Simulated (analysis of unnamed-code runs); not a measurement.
# Configuration coordinates: H_F in BaF₂

H on an F site (H_F) in BaF₂ (Fm3̄m), in a supercell of 54 atoms, PBE. The upper curve is the defect before it captures an electron that waits at the conduction-band edge, the lower one after the capture. Points are runs on the straight line between the two relaxed structures, lines harmonic fits. The two panels have one scale, with a break between them.

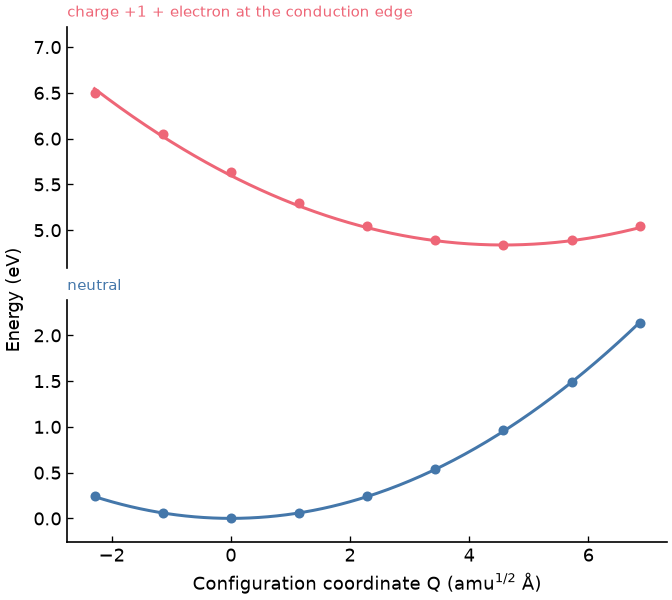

The two minima lie 4.58 amu¹ᐟ² Å apart, and the upper one is 4.84 eV higher. That 4.84 eV is the energy set free when the electron is captured; PBE makes gaps too small as a rule, so the true one is probably larger. The curves stay far apart near the minima, so no thermal barrier can be read off; the rate hangs on how far the vibrational states of the two overlap. The curvatures amount to vibrations of 19 meV below and 17 meV above; with the relaxation energies of 0.96 and 0.79 eV this gives Huang–Rhys factors of 49.3 and 45.6. One effective coordinate stands for all vibrations here.

Values given without a source come from calculations.

Measured cost of this study's runs, whether or not they are used above, all on 4 threads of Arm Neoverse N1, shared host:

| run | level | formula | atoms | charge | k-mesh | cutoff | runs | wall time |
| --- | --- | --- | --- | --- | --- | --- | --- | --- |
| relaxation of atoms | PBE | Ba18HF35 | 54 | 0 | 1×1×1 | 420 eV | 1 | 69 s |
| relaxation of atoms | PBE, spin-polarised | Ba18HF35 | 54 | +1 | 1×1×1 | 420 eV | 1 | 3.1 min |
| write-host-input (post-processing) | PBE | BaF2 | 3 | 0 | – | – | 2 | 0.5 to 1.1 s each |
| relaxation of atoms | PBE | BaF2 | 3 | 0 | 2×3×3 | 420 eV | 1 | 1.3 s |
| SCF, from a saved state | PBE | Ba18HF35 | 54 | 0 | 1×1×1 | 420 eV | 11 | 7.8 to 22 s each |
| SCF and fields at the nuclei, from a saved state | PBE, spin-polarised | Ba18HF35 | 54 | +1 | 1×1×1 | 420 eV | 1 | 32 s |
| SCF and bands | PBE | BaF2 | 3 | 0 | 2×3×3 | 420 eV | 1 | 4.8 s |
| place-levels (post-processing) | PBE | Ba18HF35 | 54 | 0 | – | – | 1 | 0.33 s |
| phonons of some atoms, from a saved state | PBE | Ba18HF35 | 54 | 0 | 1×1×1 | 420 eV | 1 | 6.8 min |
| phonons of some atoms, from a saved state | PBE, spin-polarised | Ba18HF35 | 54 | +1 | 1×1×1 | 420 eV | 1 | 10 min |
| SCF, from a saved state | PBE, spin-polarised | Ba18HF35 | 54 | +1 | 1×1×1 | 420 eV | 9 | 15 to 66 s each |

Each time is that of one step. Some steps read the files of earlier runs, which need not all be listed here.
